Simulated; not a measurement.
## Geometry relaxation, with input and output: Si16C17 (part 1 of 4)

The run: geometry relaxation of Si16C17 (slab, 33 atoms in the cell). Method and program: DFT PBE, scalar-relativistic, plane waves, PAW, PAW set soft_1, spin-polarised.

The structure derives from an entry of the Crystallography Open Database. The input holds or restrains some coordinates. Forces given for the steps count only the free coordinates. Figures and captions count atoms from 1; the log counts them from 0 in places.

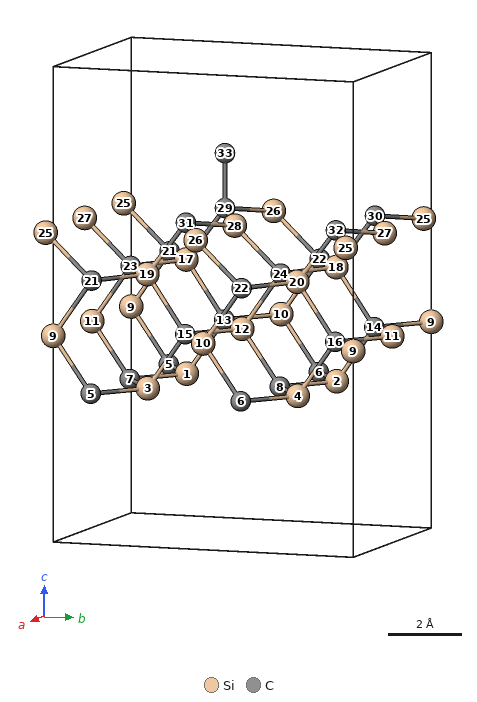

Fig. 1: The structure as given in the input (ball-and-stick view of the cell of the calculation, with the vacuum cut short, seen slightly off an axis; atoms are numbered from 1 in the order of the input). An atom can appear more than once, as a periodic image.

**Input**
```yaml
crystal:
  lattice:
    - [6.1934779671, 0.0, 0.0]
    - [0.0, 8.7589005393, 0.0]
    - [0.0, 0.0, 20.1332068001]
  atoms:
    - { symbol: Si, position: [0.25, 0.25, 0.1986767453] }
    - { symbol: Si, position: [0.25, 0.75, 0.1986767453] }
    - { symbol: Si, position: [0.75, 0.25, 0.1986767453] }
    - { symbol: Si, position: [0.75, 0.75, 0.1986767453] }
    - { symbol: C, position: [0.0, 0.125, 0.1986767453] }
    - { symbol: C, position: [0.0, 0.625, 0.1986767453] }
    - { symbol: C, position: [0.5, 0.125, 0.1986767453] }
    - { symbol: C, position: [0.5, 0.625, 0.1986767453] }
    - { symbol: Si, position: [0.0, 0.0, 0.2755829981] }
    - { symbol: Si, position: [0.0, 0.5, 0.2755829981] }
    - { symbol: Si, position: [0.5, 0.0, 0.2755829981] }
    - { symbol: Si, position: [0.5, 0.5, 0.2755829981] }
    - { symbol: C, position: [0.25, 0.375, 0.2755829981] }
    - { symbol: C, position: [0.25, 0.875, 0.2755829981] }
    - { symbol: C, position: [0.75, 0.375, 0.2755829981] }
    - { symbol: C, position: [0.75, 0.875, 0.2755829981] }
    - { symbol: Si, position: [0.25, 0.2485700002, 0.3554907351] }
    - { symbol: Si, position: [0.25, 0.7485700002, 0.3554907351] }
    - { symbol: Si, position: [0.75, 0.2485700002, 0.3554907351] }
    - { symbol: Si, position: [0.75, 0.7485700002, 0.3554907351] }
    - { symbol: C, position: [0.0, 0.1279711919, 0.3541649032] }
    - { symbol: C, position: [0.0, 0.6279711919, 0.3541649032] }
    - { symbol: C, position: [0.5, 0.1279711919, 0.3541649032] }
    - { symbol: C, position: [0.5, 0.6279711919, 0.3541649032] }
    - { symbol: Si, position: [0.0, 0.9749451828, 0.4168952496] }
    - { symbol: Si, position: [0.0, 0.4749451828, 0.4168952496] }
    - { symbol: Si, position: [0.5, 0.9749451828, 0.4168952496] }
    - { symbol: Si, position: [0.5, 0.4749451828, 0.4168952496] }
    - { symbol: C, position: [0.25, 0.3773689688, 0.4288043572] }
    - { symbol: C, position: [0.25, 0.8773689688, 0.4288043572] }
    - { symbol: C, position: [0.75, 0.3773689688, 0.4288043572] }
    - { symbol: C, position: [0.75, 0.8773689688, 0.4288043572] }
    - { symbol: C, position: [0.25, 0.3773689688, 0.5043015204], spin: 2.0 }
basis:
  ecutwfc: 420
kpoints:
  mp_grid: { grid: [5, 3, 1] }
hamiltonian:
  xc: pbe
  pseudopotentials: { kind: paw, paw: { folder: soft_1 } }
scf:
  occupations: { method: gaussian, width: 0.05 }
output:
  forces: true
  eigenvalues: true
  populations: true
magnetization:
  spin_polarized: true
relax:
  adjacent_minimum: "off"
  f_tol: 0.025
  max_steps: 16
  constraints:
    - { sites: [0, 1, 2, 3, 4, 5, 6, 7, 8, 9, 10, 11, 12, 13, 14, 15, 16, 17, 18, 19, 20, 21, 22, 23, 24, 25, 26, 27, 28, 29, 30, 31] }
    - { sites: [32], fix: xy }
efield:
  axis: 3
  dipole_correction: true
  ramp_width: 0.04
```

Command:
```bash
dft run input.yaml --threads 4 --pin off --max-ram 12288MiB --backend cpu --events-out ev --progress --plain --runs-dir out
```

**What the program printed**
```
Engine: dft, aarch64-unknown-linux-gnu
Pseudopotentials: kind: paw
Pseudopotential: Si, paw, valence charge 4, recommended cutoff 420 eV (normal), [file]
Pseudopotential: C, paw, valence charge 4, recommended cutoff 420 eV (normal), [file]
Functional definition: PBE
  parameter kappa = 0.804
  parameter beta = 0.06672455060314922
  exchange = pbe_x(kappa = kappa, mu = beta*pi^2/3)
  correlation = pbe_c(beta = beta)
Crystal: 33 atoms, lattice volume = 1092.187 Å³
Basis set: ecut = 420 eV, 21339 PW (Γ), exchange–correlation on 90×120×270 points (8 copies of the dense FFT grid, shifted against one another)
Bands: 100, of which v1, the nominal top of the filled ones, is band 66 counted from 1 (65 counted from 0)
Symmetry: 2 space group operations
k-points: 6 of 15 (time reversal used)
Non-local potential: Si, projectors of the file, l = 0: 2, l = 1: 2, l = 2: 1
Non-local potential: C, projectors of the file, l = 0: 2, l = 1: 2, l = 2: 1
PAW form: soft (Blöchl's): semilocal exchange-correlation on the pseudo side does not see the compensation charge
PAW one-centre angular grid: Si, 110 points (default); XC on 64 Gauss nodes
PAW one-centre angular grid: C, 110 points (default); XC on 64 Gauss nodes
Initial density: superposition of atomic densities (neutral atoms: chi_scale 0, normalization atom)
Starting moments: Σ|m| = 2 μB on 1 of 33 sites
Initial wavefunctions: pseudopotential atomic-orbital guess
Functional: x = pbe(κ = 0.804, μ = 0.2195149727645171), c = pbe(β = 0.06672455060314922)
SCF iter   1: F=—  HF=-14454.104375 eV  |F-HF|=—  |Δ(HF+E_count)|=         —  Δρ=4.41e-2 (↑4.35e-2 ↓4.41e-2)  dr2=1.23e2  dr2_m=2.30e-1  M=1.371 μB ∫|m|=1.545 μB  β_m=0.30  ethr=3.10e-3  p=0.000 e·Å  D=2.76e-8 V/Å  ΔV_dip=-0.00 eV  dr2_dipole=4.47e-1  V_vac-E_F(+/−)=7.26/7.26 eV  ⟨swp⟩=8.4  Hψ=7160  notcnv=0  defer=163
efield: sawtooth ramp at fractional position 0.8315 (placed from the atoms, in the widest stretch of the axis that holds none; the zero of the levels goes with the place), width 0.0400; the density the first Hamiltonian is built on has a dipole p = 0.000 e·Å; the dipole correction subtracts the counter field D = 2.76e-8 V/Å, which shifts the + side's vacuum level by -0.00 eV against the − side's; the planar-averaged density in the ramp window peaks in size at 1.2e-7 e/Å³
preconditioner: auto → Resta (q_TF=auto, 1.918 Å⁻¹)  ε∞=2.2  [insulator: Δε(μ)=0.151 eV  Ē_g=11.670 eV  σ=0.050 eV  W_gap=0.59  n_scr=130 (ndim 8)  ℏωp=12.9 eV  f_vac=0.556  D(μ)=10.87/eV (n_scr^D=44)  ε∞_Penn≈2.2  vacuum switching on, ρ_ref=9.9e-3 e/Å³]
spin=Collinear: Resta preconditioning applied to the charge; magnetization (m = ρ↑ − ρ↓) channel mixes plain (no charge-response kernel on spin).
SCF iter   2: F=—  HF=-14424.054105 eV  |F-HF|=—  |Δ(HF+E_count)|=    3.01e1  Δρ=2.01e-2 (↑2.01e-2 ↓1.90e-2)  dr2=2.27e1  dr2_m=4.33e-1  M=0.486 μB ∫|m|=1.042 μB  β_m=0.30  ethr=3.10e-3  p=-0.365 e·Å  D=-6.05e-2 V/Å  ΔV_dip=1.22 eV  dr2_dipole=1.08e0  V_vac-E_F(+/−)=6.73/5.51 eV  ⟨swp⟩=5.3  Hψ=3008  notcnv=0  defer=330  κ⁻¹=1.0e0(r=1)
SCF iter   3: F=—  HF=-14421.999767 eV  |F-HF|=—  |Δ(HF+E_count)|=    2.05e0  Δρ=2.00e-2 (↑1.43e-2 ↓2.00e-2)  dr2=6.52e1  dr2_m=1.96e-1  M=0.419 μB ∫|m|=1.113 μB  β_m=0.30  ethr=3.10e-3  p=0.326 e·Å  D=5.40e-2 V/Å  ΔV_dip=-1.09 eV  dr2_dipole=2.34e1  V_vac-E_F(+/−)=4.87/5.95 eV  ⟨swp⟩=4.9  Hψ=2615  notcnv=0  defer=294  κ⁻¹=4.0e-1(r=2)
SCF iter   4: F=—  HF=-14419.394676 eV  |F-HF|=—  |Δ(HF+E_count)|=    2.61e0  Δρ=8.95e-3 (↑8.95e-3 ↓8.27e-3)  dr2=3.59e0  dr2_m=1.15e-1  M=0.402 μB ∫|m|=0.882 μB  β_m=0.30  ethr=3.10e-3  p=-0.316 e·Å  D=-5.24e-2 V/Å  ΔV_dip=1.06 eV  dr2_dipole=8.75e-1  V_vac-E_F(+/−)=5.93/4.88 eV  ⟨swp⟩=3.6  Hψ=1698  notcnv=0  defer=303  κ⁻¹=3.4e-3(r=3)
SCF iter   5: F=—  HF=-14419.105604 eV  |F-HF|=—  |Δ(HF+E_count)|=   2.89e-1  Δρ=4.97e-3 (↑4.97e-3 ↓4.53e-3)  dr2=7.06e-1  dr2_m=4.56e-2  M=0.642 μB ∫|m|=0.901 μB  β_m=0.30  ethr=2.72e-3  p=-0.139 e·Å  D=-2.30e-2 V/Å  ΔV_dip=0.46 eV  dr2_dipole=1.11e-2  V_vac-E_F(+/−)=5.50/5.04 eV  ⟨swp⟩=2.4  Hψ=1343  notcnv=0  defer=302  κ⁻¹=2.9e-3(r=4)
SCF iter   6: F=—  HF=-14419.048726 eV  |F-HF|=—  |Δ(HF+E_count)|=   5.69e-2  Δρ=2.84e-3 (↑2.59e-3 ↓2.84e-3)  dr2=2.04e-1  dr2_m=1.96e-2  M=0.684 μB ∫|m|=0.946 μB  β_m=0.30  ethr=5.35e-4  p=-0.148 e·Å  D=-2.46e-2 V/Å  ΔV_dip=0.49 eV  dr2_dipole=3.19e-2  V_vac-E_F(+/−)=5.46/4.96 eV  ⟨swp⟩=2.4  Hψ=1476  notcnv=0  defer=303  κ⁻¹=3.3e-4(r=5)
SCF iter   7: F=—  HF=-14419.053293 eV  |F-HF|=—  |Δ(HF+E_count)|=   4.57e-3  Δρ=1.71e-3 (↑1.71e-3 ↓1.26e-3)  dr2=4.23e-2  dr2_m=1.79e-2  M=0.600 μB ∫|m|=0.883 μB  β_m=0.30  ethr=1.55e-4  p=-0.194 e·Å  D=-3.21e-2 V/Å  ΔV_dip=0.65 eV  dr2_dipole=1.09e-2  V_vac-E_F(+/−)=5.46/4.81 eV  ⟨swp⟩=2.2  Hψ=1737  notcnv=0  defer=303  κ⁻¹=7.1e-5(r=6)
SCF iter   8: F=—  HF=-14419.060613 eV  |F-HF|=—  |Δ(HF+E_count)|=   7.32e-3  Δρ=9.95e-4 (↑9.95e-4 ↓9.63e-4)  dr2=9.00e-3  dr2_m=8.36e-3  M=0.655 μB ∫|m|=0.907 μB  β_m=1.00  ethr=3.21e-5  p=-0.174 e·Å  D=-2.89e-2 V/Å  ΔV_dip=0.58 eV  dr2_dipole=1.46e-3  V_vac-E_F(+/−)=5.42/4.84 eV  ⟨swp⟩=2.4  Hψ=1434  notcnv=0  defer=303  κ⁻¹=2.0e-5(r=7)
SCF iter   9: F=—  HF=-14419.071580 eV  |F-HF|=—  |Δ(HF+E_count)|=   1.10e-2  Δρ=6.84e-4 (↑6.84e-4 ↓3.52e-4)  dr2=1.14e-2  dr2_m=2.17e-3  M=0.626 μB ∫|m|=0.870 μB  β_m=0.30  ethr=6.82e-6  p=-0.182 e·Å  D=-3.02e-2 V/Å  ΔV_dip=0.61 eV  dr2_dipole=3.67e-3  V_vac-E_F(+/−)=5.41/4.81 eV  ⟨swp⟩=2.6  Hψ=1957  notcnv=0  defer=302  κ⁻¹=6.3e-6(r=8)
SCF iter  10: F=—  HF=-14419.072785 eV  |F-HF|=—  |Δ(HF+E_count)|=   1.20e-3  Δρ=3.45e-4 (↑3.45e-4 ↓3.15e-4)  dr2=9.25e-4  dr2_m=9.82e-4  M=0.646 μB ∫|m|=0.881 μB  β_m=1.00  ethr=6.82e-6  p=-0.177 e·Å  D=-2.93e-2 V/Å  ΔV_dip=0.59 eV  dr2_dipole=2.68e-4  V_vac-E_F(+/−)=5.41/4.81 eV  ⟨swp⟩=1.5  Hψ=1030  notcnv=0  defer=302  κ⁻¹=9.8e-7(r=8)
SCF iter  11: F=—  HF=-14419.074552 eV  |F-HF|=—  |Δ(HF+E_count)|=   1.77e-3  Δρ=2.88e-4 (↑2.88e-4 ↓1.41e-4)  dr2=1.51e-3  dr2_m=4.05e-4  M=0.651 μB ∫|m|=0.878 μB  β_m=0.30  ethr=7.01e-7  p=-0.174 e·Å  D=-2.88e-2 V/Å  ΔV_dip=0.58 eV  dr2_dipole=4.12e-4  V_vac-E_F(+/−)=5.39/4.81 eV  ⟨swp⟩=2.6  Hψ=1701  notcnv=0  defer=302  κ⁻¹=2.3e-7(r=8)
SCF iter  12: F=—  HF=-14419.074910 eV  |F-HF|=—  |Δ(HF+E_count)|=   3.58e-4  Δρ=2.14e-4 (↑2.14e-4 ↓1.36e-4)  dr2=5.70e-4  dr2_m=2.74e-4  M=0.656 μB ∫|m|=0.882 μB  β_m=1.20  ethr=7.01e-7  p=-0.172 e·Å  D=-2.85e-2 V/Å  ΔV_dip=0.57 eV  dr2_dipole=1.57e-4  V_vac-E_F(+/−)=5.39/4.81 eV  ⟨swp⟩=1.5  Hψ=1037  notcnv=0  defer=302
Mixer restart at iter 12: flushing history
spin-set hold released at iteration 12 (site moments contracting): the magnetisation degrees of freedom join the quasi-Newton model from the next iteration; the mixer history was flushed
SCF iter  13: F=—  HF=-14419.075764 eV  |F-HF|=—  |Δ(HF+E_count)|=   8.54e-4  Δρ=1.18e-4 (↑9.33e-5 ↓1.18e-4)  dr2=1.41e-3  dr2_m=7.23e-5  M=0.674 μB ∫|m|=0.899 μB  β_m=1.20  ethr=4.32e-7  p=-0.166 e·Å  D=-2.75e-2 V/Å  ΔV_dip=0.55 eV  dr2_dipole=5.93e-4  V_vac-E_F(+/−)=5.38/4.82 eV  ⟨swp⟩=2.4  Hψ=1765  notcnv=0  defer=303  κ⁻¹=1.0e0(r=1)
density mixer auto → broyden: no gap read (density of states about μ 0.71 of a free-electron gas's, 130 screened modes)
SCF iter  14: F=—  HF=-14419.075912 eV  |F-HF|=—  |Δ(HF+E_count)|=   1.48e-4  Δρ=1.66e-4 (↑1.66e-4 ↓7.46e-5)  dr2=7.51e-4  dr2_m=1.10e-4  M=0.667 μB ∫|m|=0.899 μB  β_m=1.20  ethr=4.32e-7  p=-0.171 e·Å  D=-2.83e-2 V/Å  ΔV_dip=0.57 eV  dr2_dipole=2.25e-4  V_vac-E_F(+/−)=5.38/4.81 eV  ⟨swp⟩=1.9  Hψ=1285  notcnv=0  defer=303  κ⁻¹=3.5e-3(r=2)
SCF iter  15: F=—  HF=-14419.076500 eV  |F-HF|=—  |Δ(HF+E_count)|=   5.88e-4  Δρ=7.20e-5 (↑7.20e-5 ↓5.41e-5)  dr2=7.04e-5  dr2_m=2.53e-5  M=0.683 μB ∫|m|=0.931 μB  β_m=1.20  ethr=4.32e-7  p=-0.168 e·Å  D=-2.78e-2 V/Å  ΔV_dip=0.56 eV  dr2_dipole=3.94e-6  V_vac-E_F(+/−)=5.37/4.81 eV  ⟨swp⟩=2.2  Hψ=1645  notcnv=0  defer=303  κ⁻¹=2.0e-3(r=3)
SCF iter  16: F=—  HF=-14419.076716 eV  |F-HF|=—  |Δ(HF+E_count)|=   2.16e-4  Δρ=3.30e-5 (↑3.30e-5 ↓2.96e-5)  dr2=1.94e-5  dr2_m=6.17e-6  M=0.694 μB ∫|m|=0.959 μB  β_m=1.20  ethr=5.34e-8  p=-0.167 e·Å  D=-2.77e-2 V/Å  ΔV_dip=0.56 eV  dr2_dipole=1.96e-6  V_vac-E_F(+/−)=5.37/4.81 eV  ⟨swp⟩=3.2  Hψ=2310  notcnv=0  defer=303  κ⁻¹=1.8e-3(r=4)
SCF iter  17: F=—  HF=-14419.076757 eV  |F-HF|=—  |Δ(HF+E_count)|=   4.07e-5  Δρ=1.79e-5 (↑1.79e-5 ↓1.20e-5)  dr2=9.79e-6  dr2_m=8.89e-7  M=0.701 μB ∫|m|=0.976 μB  β_m=1.20  ethr=1.18e-8  p=-0.168 e·Å  D=-2.78e-2 V/Å  ΔV_dip=0.56 eV  dr2_dipole=1.91e-6  V_vac-E_F(+/−)=5.37/4.81 eV  ⟨swp⟩=31.6  Hψ=12131  notcnv=0  κ⁻¹=3.0e-4(r=5)
SCF iter  18: F=—  HF=-14419.076756 eV  |F-HF|=—  |Δ(HF+E_count)|=   1.06e-6  Δρ=1.02e-5 (↑1.02e-5 ↓8.34e-6)  dr2=2.60e-6  dr2_m=1.00e-7  M=0.703 μB ∫|m|=0.981 μB  β_m=1.20  ethr=7.41e-9  p=-0.168 e·Å  D=-2.78e-2 V/Å  ΔV_dip=0.56 eV  dr2_dipole=1.33e-7  V_vac-E_F(+/−)=5.37/4.81 eV  ⟨swp⟩=8.3  Hψ=4844  notcnv=0  κ⁻¹=1.1e-4(r=6)
SCF iter  19: F=—  HF=-14419.076754 eV  |F-HF|=—  |Δ(HF+E_count)|=   1.72e-6  Δρ=7.26e-6 (↑7.26e-6 ↓4.10e-6)  dr2=2.41e-6  dr2_m=1.48e-7  M=0.702 μB ∫|m|=0.980 μB  β_m=1.20  ethr=1.97e-9  p=-0.168 e·Å  D=-2.79e-2 V/Å  ΔV_dip=0.56 eV  dr2_dipole=6.22e-7  V_vac-E_F(+/−)=5.37/4.81 eV  ⟨swp⟩=6.6  Hψ=3929  notcnv=0  κ⁻¹=4.2e-5(r=7)
SCF iter  20: F=-14419.076754 eV  HF=-14419.076754 eV  |F-HF|=3.61e-8  |Δ(HF+E_count)|=   2.92e-7  Δρ=2.24e-6 (↑2.24e-6 ↓2.14e-6)  dr2=1.42e-7  dr2_m=3.03e-8  M=0.703 μB ∫|m|=0.982 μB  ethr=1.82e-9  p=-0.168 e·Å  D=-2.79e-2 V/Å  ΔV_dip=0.56 eV  dr2_dipole=2.98e-8  V_vac-E_F(+/−)=5.37/4.81 eV  ⟨swp⟩=6.2  Hψ=4070  notcnv=0
SCF 1 converged in 20 iterations: F = -14419.076754 eV  dr2 = 1.42e-7
  greatest PAW one-centre occupation: 0.743 electrons in one spin orbital (limit 2), on the C atom at site 32 (counted from 0), in its partial waves of l = 0
relax step   1: F+E_penalty+E_count = -14419.07675386 eV  Δ(F+E_penalty+E_count) = +0.000e0 eV  max|allowed force component| = 2.905e0 eV/Å  Δτ_max = 0.0000 Å  (20 SCF iters, dr2 threshold 1.56e-5 eV, accepted)
Initial density: handed on by an earlier stage of this run
Starting moments: Σ|m| = 2 μB on 1 of 33 sites; this step starts from the density that it was given
Initial wavefunctions: those handed on with the density
iter 1 solved again at ethr=8.45e-5 eV; its pass at ethr=3.10e-3 eV (dr2=1.12e-1 eV) is discarded
```

A run of the PBE relaxation behind this (33 atoms in its input) took 5.5 min (wall time) on 4 threads of Arm Neoverse V2, with a peak memory of 2.8 GiB. The host was shared, so the time is rough. The program was a development build.
